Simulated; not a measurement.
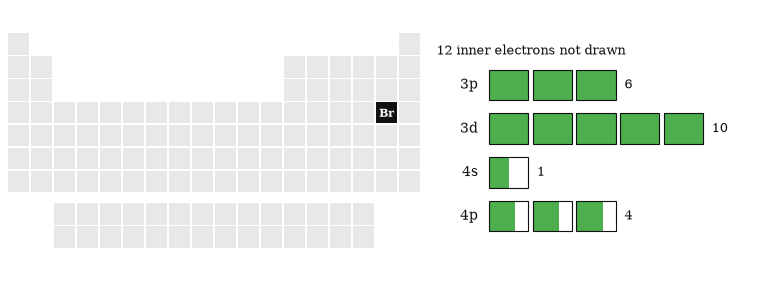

Figure 1. Left, the place of bromine in the periodic table; right, the outer shells as the input fills them: a box for each of the 2l + 1 orbitals, shaded by the share of the shell that is filled, with the electron count at the right.

# Br²⁺: atomic calculation

System: Br²⁺ (Z = 35, 33 electrons) in the configuration [Ar] 3d10 4s1 4p4 (high spin).
Method: scalar-relativistic Kohn-Sham, BLYP, spin-polarised, spherical densities, finite nucleus (the in-house radial solver).

## Input file
```
Z 35
configuration [Ar] 3d10 4s1 4p4
relativity scalar-relativistic
functional b88,lyp
spin polarised
nucleus finite rms 4.1629 fm
c 137.035999084
```

Energies in input and log are in hartree, lengths in bohr (the nuclear radius in fm).

Hardware: 1 CPU thread, shared host.

## Log
```
1s      1   1.0000        -490.49169124
2s      1   1.0000         -64.64166851
2p      1   3.0000         -57.13753428
3s      1   1.0000          -9.67607670
3p      1   3.0000          -7.30721226
3d      1   5.0000          -3.38686189
4s      1   1.0000          -1.60569607
4p      1   3.0000          -1.09621359
1s      2   1.0000        -490.48145906
2s      2   1.0000         -64.63541672
2p      2   3.0000         -57.12885287
3s      2   1.0000          -9.66260472
3p      2   3.0000          -7.29233125
3d      2   5.0000          -3.36813920
4s      2   0.0000          -1.50026088
4p      2   1.0000          -0.99734863
Etot -2605.1173279549557
Ekin 2661.6263592707587
Encl -6251.484793473066
Eh 1076.5971038339344
Exc -91.85599758658282
err 5.068940342525237e-09
it 19
```

## Orbitals

| orbital | occupation | energy (eV) | ⟨r⟩ (bohr) | outer maximum (bohr) |
| --- | --- | --- | --- | --- |
| 1s up | 1 | −13347.0 | 0.04275 | 0.0279 |
| 1s down | 1 | −13346.7 | 0.04275 | 0.0279 |
| 2s up | 1 | −1759.0 | 0.1895 | 0.159 |
| 2s down | 1 | −1758.8 | 0.1895 | 0.159 |
| 2p up | 3 | −1554.8 | 0.1654 | 0.127 |
| 2p down | 3 | −1554.6 | 0.1654 | 0.127 |
| 3s up | 1 | −263.299 | 0.5515 | 0.484 |
| 3s down | 1 | −262.933 | 0.5513 | 0.484 |
| 3p up | 3 | −198.839 | 0.5641 | 0.481 |
| 3p down | 3 | −198.434 | 0.5635 | 0.481 |
| 3d up | 5 | −92.161 | 0.5899 | 0.430 |
| 3d down | 5 | −91.652 | 0.5868 | 0.430 |
| 4s up | 1 | −43.693 | 1.575 | 1.38 |
| 4s down | 0 | −40.824 | 1.584 | 1.37 |
| 4p up | 3 | −29.829 | 1.821 | 1.56 |
| 4p down | 1 | −27.139 | 1.865 | 1.57 |

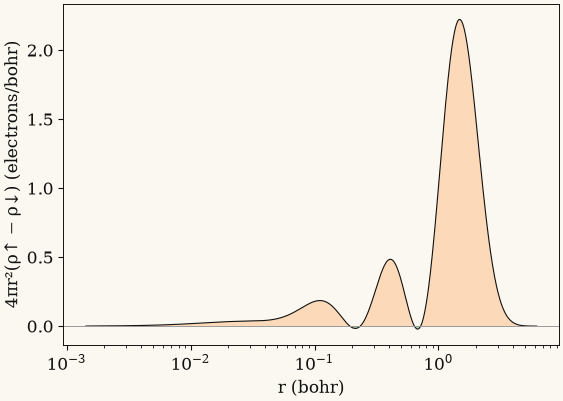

Figure 2. The radial spin density. The curve integrates to 3 unpaired electrons, held by 4s (+1) and 4p (+2). Its largest value, 2.22 electrons/bohr, lies near r = 1.5 bohr. Regions of the opposite sign are negligible.

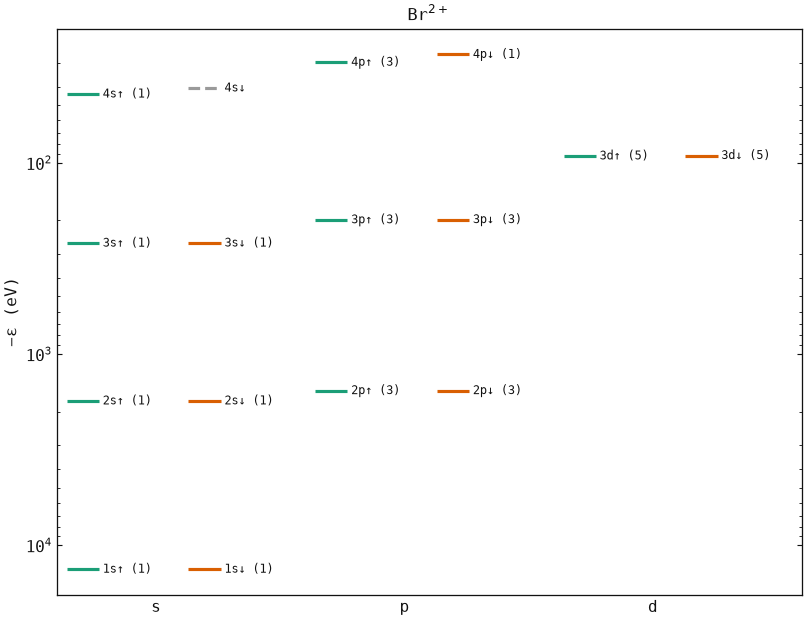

Figure 3. The occupied levels and a few empty ones, on a logarithmic scale of binding energy, are drawn by angular momentum (occupations in brackets, up spins at the left of each column and down spins at the right, empty levels dashed). The highest occupied level is 4p down at −27.1 eV. The highest 5 occupied levels, from the top down, are 4p down (−27.1 eV), 4p up (−29.8 eV), 4s up (−43.7 eV), 3d down (−91.7 eV), 3d up (−92.2 eV). The lowest empty level drawn is 4s down at −40.8 eV, below the highest occupied one, so this filling isn't the aufbau one. The largest exchange splitting (down less up) among the shells drawn in both spins is that of 4s, 2.87 eV. The order isn't aufbau: the empty 4s down level lies under the highest occupied one.

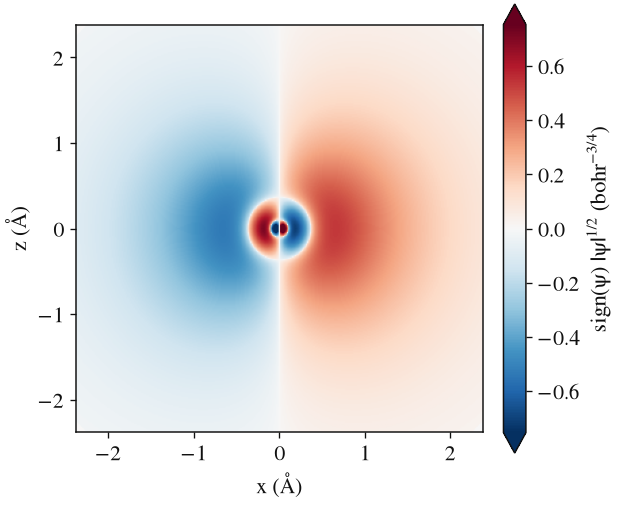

Figure 4. The 4p(x) orbital of down spin. The radial function comes from the spherical calculation and is multiplied by a real spherical harmonic; the overall sign is chosen so that the largest lobe of P(r) is positive; at the scalar-relativistic level it is the large component. In the xz plane through the nucleus, the colour gives the signed square root of ψ. (1 bohr = 0.529 Å.) It has the nodal plane yz and 2 radial nodes, at r = 0.201 and 0.698 bohr. The outermost maximum of P² lies at 1.57 bohr, ⟨r⟩ = 1.87 bohr, 90 % of the charge lies within 2.81 bohr, and the eigenvalue is −27.1 eV, with 1 electron in the shell for this spin.

## Summary

| quantity | value |
| --- | --- |
| outcome | converged |
| total energy | −2605.1173 hartree |
| kinetic energy | 2661.6264 hartree |
| electron–nucleus energy | −6251.4848 hartree |
| Hartree energy | 1076.5971 hartree |
| exchange–correlation energy | −91.855998 hartree |
| radius at density 0.001 e/bohr³ | 3.58 bohr |
| SCF iterations | 19 |

The run behind this needed 0.4 s of wall time on one thread (processor not recorded).
